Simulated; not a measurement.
# The crystal structure of TiSi₂

TiSi₂ in the orthorhombic space group Cmcm; a = 3.487 Å, b = 13.261 Å and c = 3.531 Å. Cell and atoms were relaxed with LDA.

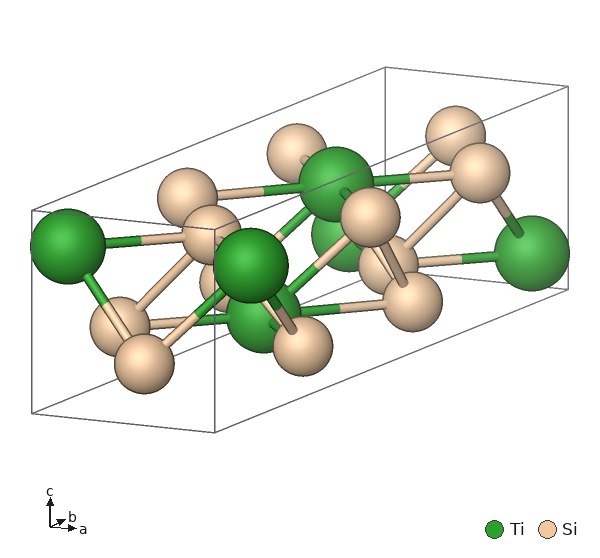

An atom on a face belongs half to this cell, one on an edge a quarter and one at a corner an eighth, since the neighbouring cells share it. That gives:

```
element      place  drawn  share of each  atoms
     Ti  on a face      4            1/2      2
     Ti     inside      2              1      2
     Si  on a face      8            1/2      4
     Si     inside      4              1      4
```

So the cell holds 4 Ti and 8 Si, which is four formula units of TiSi₂.

Its volume is 163.27 Å³ and the atoms in it weigh 416.15 u, so the density is 416.15 × 1.6605 / 163.27 = 4.23 g/cm³.

The structure is taken as given: this run doesn't tell whether it is the form that the compound takes at room conditions.

The run (cell relaxation, LDA, TiSi2, 6 atoms, k-mesh 10×10×10, cutoff 420 eV) took 27 s on 4 threads of Intel Xeon Platinum 8259CL at 2.50GHz (Skylake/Cascade Lake), shared host.
